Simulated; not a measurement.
# Where the states of SnSe₂ lie

SnSe₂ (space group P3̄m1, No. 164), with a = 3.811 Å and c = 6.136 Å. A PBEsol calculation by the program (a plane-wave cutoff of 420 eV and 12 × 12 × 6 k-points); the density of states was taken on 12 × 12 × 8 k-points. Zero is the top of the valence band.

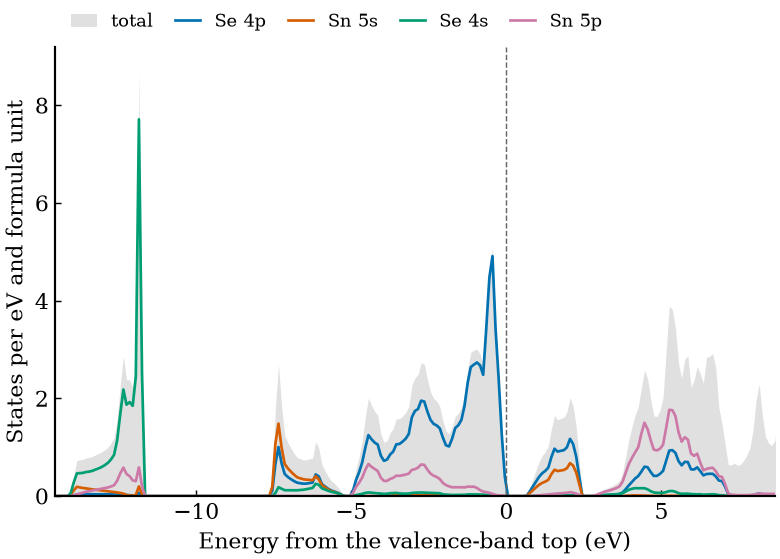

## Exercises

1. Read off the gap.
2. Which shell makes up most of the top of the valence band?
3. What are the lowest empty states made of?
4. Which shell gives the states between −13.9 and −11.7 eV, and how many electrons per formula unit do they hold?

## Answers

1. About 0.6 eV.
2. Nearly all Se 4p (95 %), counted over the uppermost 1 eV.
3. A mix of Se 4p (58 %) and Sn 5s (33 %), counted over 1.5 eV from the edge.
4. Mostly Se 4s (78 %) with Sn 5p (13 %); 4 electrons.

PBEsol as a rule gives too small a gap. Spin–orbit coupling is left out; with Se and Sn it would split and shift some states.

Cost of the run (SCF and DOS, PBEsol, SnSe2, 3 atoms, k-mesh 12×12×6, cutoff 420 eV, dense mesh 12×12×8): 12 s of wall time on 4 threads of Intel Xeon at 2.50GHz (Skylake/Cascade Lake), shared host.
